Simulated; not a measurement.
TlBi3

Input

```
crystal:
  lattice:
    - [5.0351443955, 0.0, 0.0]
    - [0.0, 5.0351443955, 0.0]
    - [0.0, 0.0, 5.0351443955]
  atoms:
    - { symbol: Bi, position: [0.0, 0.5, 0.5] }
    - { symbol: Bi, position: [0.5, 0.0, 0.5] }
    - { symbol: Bi, position: [0.5, 0.5, 0.0] }
    - { symbol: Tl, position: [0.0, 0.0, 0.0] }
basis:
  ecutwfc: 500
  ecutrho_ratio: 4
kpoints:
  mp_grid: { grid: [8, 8, 8] }
hamiltonian:
  xc: r2scan
scf:
  occupations: { method: gaussian, width: 0.05 }
output:
  forces: true
  stress: true
  eigenvalues: true
  eigenstates:
    nscf_kmesh: { grid: [10, 10, 10] }
    de_dk: true
    e_range: [-2.5, 2.5]
  write_density: true
  write_potential: true
  elf: true
  volumetric_format: npy
```

Command:

```sh
dft run input.yaml --threads 4 --pin off --max-ram 9216MiB --backend cpu --events-out ev --progress --plain --runs-dir out
```

Below, planes, directions and counts refer to the conventional cell (a = 5.04 Å, b = 5.04 Å, c = 5.04 Å, α = 90.00°, β = 90.00°, γ = 90.00°).

Space group Pm-3m; a structure from a database of computed crystals, not necessarily the ambient phase; started from the TlBi3 prototype, which need not be the ambient phase.

The calculation used DFT r2SCAN, scalar-relativistic, plane waves, PAW.

> Predict the valence pseudo-density and electron localisation function between the atoms.

Tl–Bi (3.56 Å): the density is about 0.1 e/Å³ at the midpoint; the ELF is about 0.15 at the midpoint: no localised pair shows between them.

> Metal or insulator at this level of theory?

It is metallic or semimetallic at this level of theory: no gap opens.

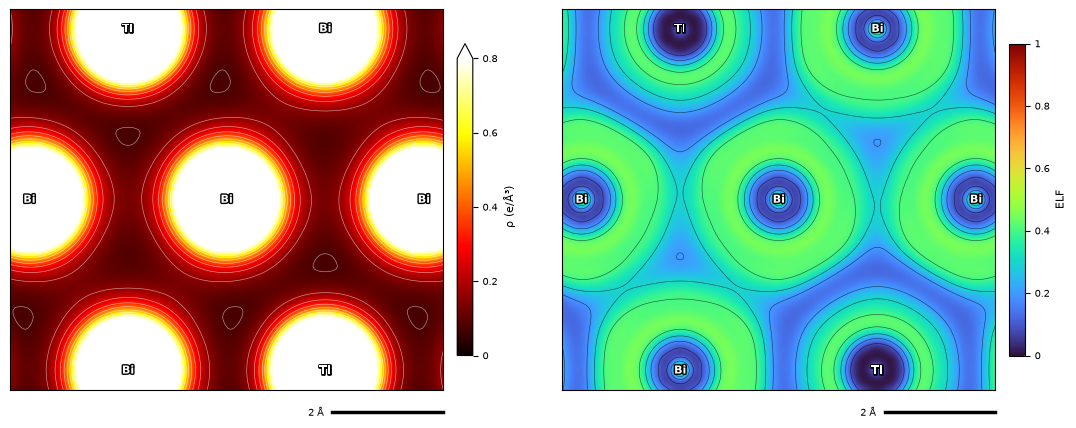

Computed valence pseudo-density and electron localisation function on the (111) plane of the conventional cell, in this order. 

In a PAW calculation such maps are meaningful between the atoms, not at the nuclei.

Timing: the r2SCAN single point behind this (4 atoms in its input) took 9.8 s (wall time) on 4 threads of Intel Xeon Platinum 8488C (Sapphire Rapids), with a peak memory of 0.86 GiB. The host was shared, and the program was a development build.
